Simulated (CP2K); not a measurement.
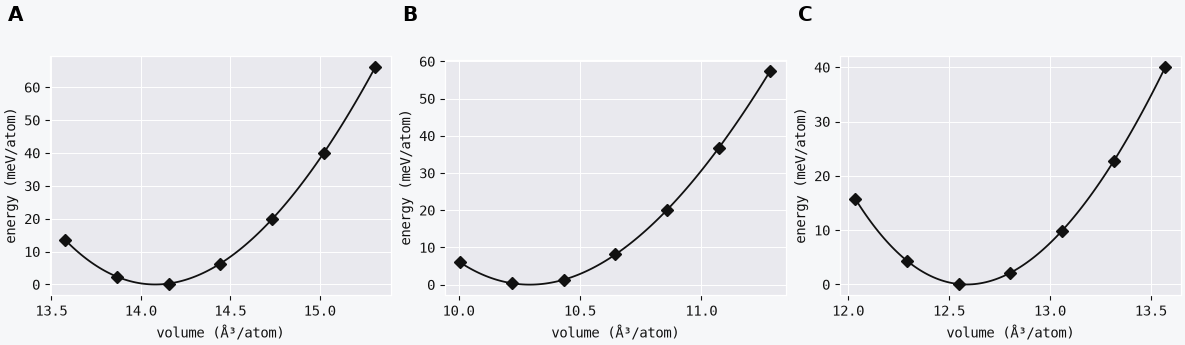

Each panel shows the energy against volume for one of these solids: CoSi₂, Fm-3m (No. 225); CrN, F-43m (No. 216); TaCo, Pm-3m (No. 221).

Computed with CP2K 2026.2: DFT in Gaussian orbitals with a plane-wave density, collinear spins; energies at scaled volumes of the given cell, shape and fractions fixed, counted from the fit's minimum, third-order Birch-Murnaghan fit. Level: PBEsol, collinear spin.

Question: Which panel belongs to which solid?

Answer: A is TaCo (energy from 0.27 meV/atom to 66.16 meV/atom, V0 14.08 Å³/atom, B0 227 GPa); B is CrN (energy from 0.33 meV/atom to 57.53 meV/atom, V0 10.29 Å³/atom, B0 228 GPa); C is CoSi₂ (energy from 0.08 meV/atom to 40.03 meV/atom, V0 12.59 Å³/atom, B0 192 GPa).

Cost: 3 timed runs behind this (PBEsol equation of state; inputs of 2 to 3 atoms) needed 9.5 to 33 min of wall time each, on one thread of various AMD EPYC and Intel Xeon processors. The hosts were shared with other jobs.
